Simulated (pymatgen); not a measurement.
# CeAlSi: neutron powder diffraction

CeAlSi (space group I4₁md, No. 109), a = 4.234 Å and c = 14.695 Å (computed by DFT). What is shown is a simulation from the crystal structure: neutrons of 1.225 Å, from 10° to 55°, kinematic theory, the atoms at rest. Lines under 0.5 % of the strongest are left out.

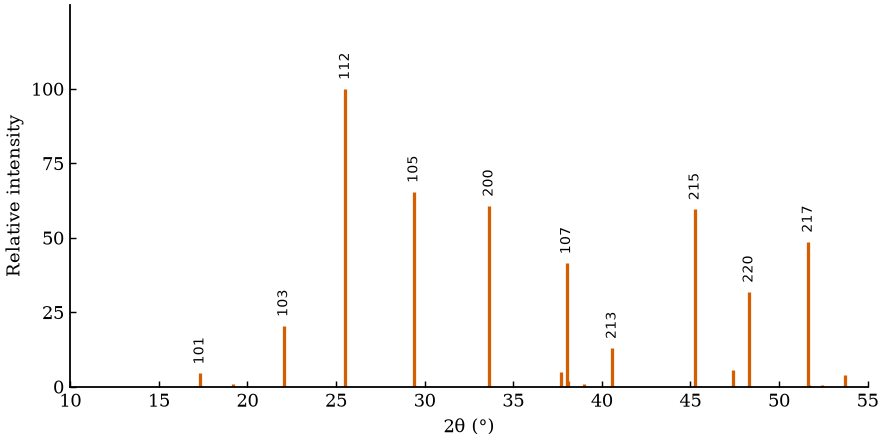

The highest line, (112), stands at 2θ = 25.53° (d = 2.772 Å). The next strongest, (105) at 29.39°, reaches 65 % of it. For every line h + k + l is even: the cell is body-centred, and the other reflections cancel. The first line, (101) at 17.32°, comes from the widest-spaced planes that reflect noticeably, 4.069 Å apart.

The nine strongest lines:

| 2θ (°) | d (Å) | hkl | planes | relative intensity |
| --- | --- | --- | --- | --- |
| 22.05 | 3.203 | 103 | 8 | 20 |
| 25.53 | 2.772 | 112 | 8 | 100 |
| 29.39 | 2.414 | 105 | 8 | 65 |
| 33.63 | 2.117 | 200 | 4 | 61 |
| 38.01 | 1.881 | 107 | 8 | 41 |
| 40.58 | 1.766 | 213 | 16 | 13 |
| 45.26 | 1.592 | 215 | 16 | 60 |
| 48.30 | 1.497 | 220 | 4 | 32 |
| 51.65 | 1.406 | 217 | 16 | 49 |

Measured cost: 1.1 s on 1 thread of AMD EPYC 9R45 (Zen 5), shared host (pymatgen, neutron powder pattern, CeAlSi).
